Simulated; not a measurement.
A series of runs on BaNaBiWO6 (F-43m).

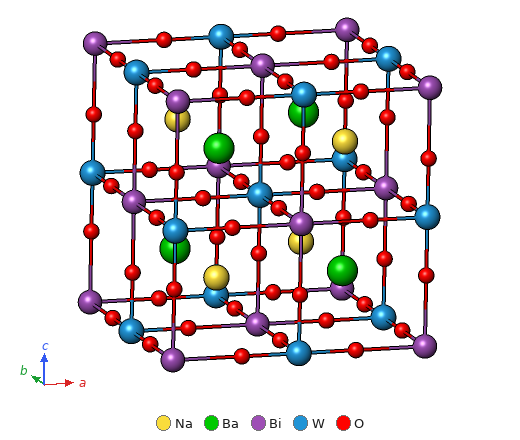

The structure (sodium yellow, barium green, bismuth purple, tungsten blue, oxygen red). Some periodic images of atoms are drawn too.

Symmetry: F-43m, No. 216, cubic system. Conventional cell: a = 8.565 Å, b = 8.565 Å, c = 8.565 Å, α = 90.00°, β = 90.00°, γ = 90.00°. Na has 12 O at 3.04 Å nearest. Nearest to Ba lie 12 O at 3.04 Å. Nearest to Bi lie 6 O at 2.35 Å. Nearest to W lie 6 O at 1.94 Å. O has 1 W at 1.94 Å and 1 Bi at 2.35 Å and 2 Ba at 3.04 Å and 2 Na at 3.04 Å nearest. Farther neighbours and most contacts between anions are not listed.

```xyz
10
Lattice="0.0000 4.2826 4.2826 4.2826 0.0000 4.2826 4.2826 4.2826 0.0000" Properties=species:S:1:pos:R:3 pbc="T T T"
Na    6.4239    6.4239    6.4239
Ba    2.1413    2.1413    2.1413
Bi    0.0000    0.0000    0.0000
W     4.2826    4.2826    4.2826
O     2.3453    4.2826    4.2826
O     6.2199    4.2826    4.2826
O     4.2826    4.2826    6.2199
O     4.2826    4.2826    2.3453
O     4.2826    2.3453    4.2826
O     4.2826    6.2199    4.2826
```

The cell is the Materials Project's (PBE, PBE+U or r2SCAN) relaxed one; the ions were relaxed with PBE or PBE+U in the database cell. Spin-orbit coupling is left out unless a run names it.

Gaps on one mesh (2×2×2 mesh, 655 empty bands, screening to 150 eV, PAW set soft_1 files) as the start is changed. Program: an electronic-structure code.

```tsv
run	U (eV)	start gap (eV)	G0W0 gap (eV)
PBE	0	1.980	2.785
PBE+U(W-d,2)	2	2.034	2.750
PBE+U(W-d,6)	6	2.170	2.672
```

Question: Fit the last column against U by a straight line and predict the withheld run, PBE+U(W-d,5) (U = 5). How good is the prediction?

Least squares: the means are x = 2.667 and y = 2.736 eV; Σ(x − x̄)(y − ȳ) = -0.3531 and Σ(x − x̄)² = 18.67, so the slope is -0.01892.

G0W0: 2.786 −0.01892 x eV, with an r.m.s. residual of 0.001 eV. It predicts 2.692 eV; the run gave 2.693 eV, a miss of +0.001 eV, 1 % of the range of the series. The prediction is good.

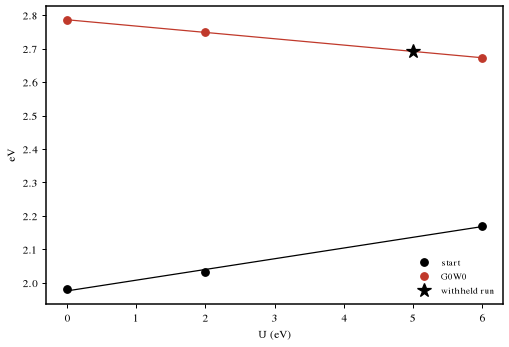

The fit and the withheld run.

The slopes are 0.032 (start) and -0.019 (G0W0) eV per unit.

Limits: not at the basis limit; no spin-orbit coupling; coarse k mesh.

Wall times in the study that this comes from, which may hold more runs than are used here (G0W0, BaNaBiWO6, 10 atoms, k-mesh 2×2×2, cutoff 420 eV, 655 empty bands, screening cutoff 150 eV, contour deformation), all on 1 × NVIDIA H100 80GB HBM3 (shared by up to 6 runs) with 2 threads of AMD EPYC 7R13 (Zen 3), shared host:

| level | runs | wall time |
| --- | --- | --- |
| PBE | 1 | 10 s |
| PBE+U | 3 | 17 to 21 s each |

[Paths, hosts, dates, memory and timing lines, banners, echoed tables and standing remarks are left out of the program output.]

[Logs are printed without paths, hosts, clocks, repeated set-up lines and the standing remarks that a program may print on its own settings, such as how far it seeks lower states.]

[Runs of the session that timed out or met a known fault of the program may be left out.]

[Cells called generated may have been cut or substituted from an entry of the Crystallography Open Database or the Materials Project.]

[Hosts, paths, dates, database ids (printed as entryN), source tags and the programs' standing remarks are cut or masked in the printed files.]
